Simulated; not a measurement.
Sr

```yaml
crystal:
  lattice:
    - [6.08470, 0.00000, 0.00000]
    - [0.00000, 6.08470, 0.00000]
    - [0.00000, 0.00000, 6.08470]
  atoms:
    - { symbol: Sr, position: [0.00000, 0.00000, 0.00000] }
    - { symbol: Sr, position: [0.50000, 0.50000, 0.00000] }
    - { symbol: Sr, position: [0.50000, 0.00000, 0.50000] }
    - { symbol: Sr, position: [0.00000, 0.50000, 0.50000] }
```

Space group Fm-3m.

These are results of Kohn-Sham DFT of a periodic cell, PBEsol, spin-orbit coupling, built-in PAW, not measurements.

Q: Predict the valence pseudo-density and electron localisation function between the atoms.

A: Sr–Sr (4.30 Å): ρ is about 0.04 e/Å³ halfway; the ELF is about 0.30 at the midpoint; no shared electron pair shows on this line.

Q: Metal or insulator at this level of theory?

A: It is gapless in this calculation (a metal or semimetal).

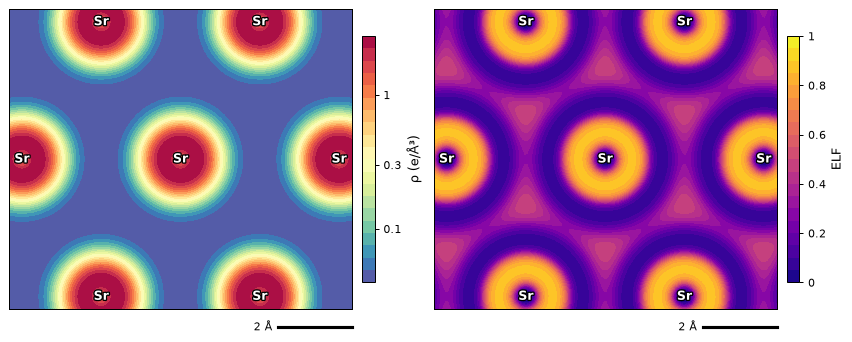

Computed valence pseudo-density and electron localisation function on the (111) plane of the conventional cell, in this order. 

The density is the valence pseudo-density of a PAW calculation; it isn't the true density close to the nuclei.

Run time: the PBEsol band structure with spin-orbit coupling behind this took 5.9 s of wall time on 2 threads of Intel Xeon Platinum 8488C (Sapphire Rapids), with a peak memory of 0.46 GiB. The host was shared with other jobs. The program was a development build.
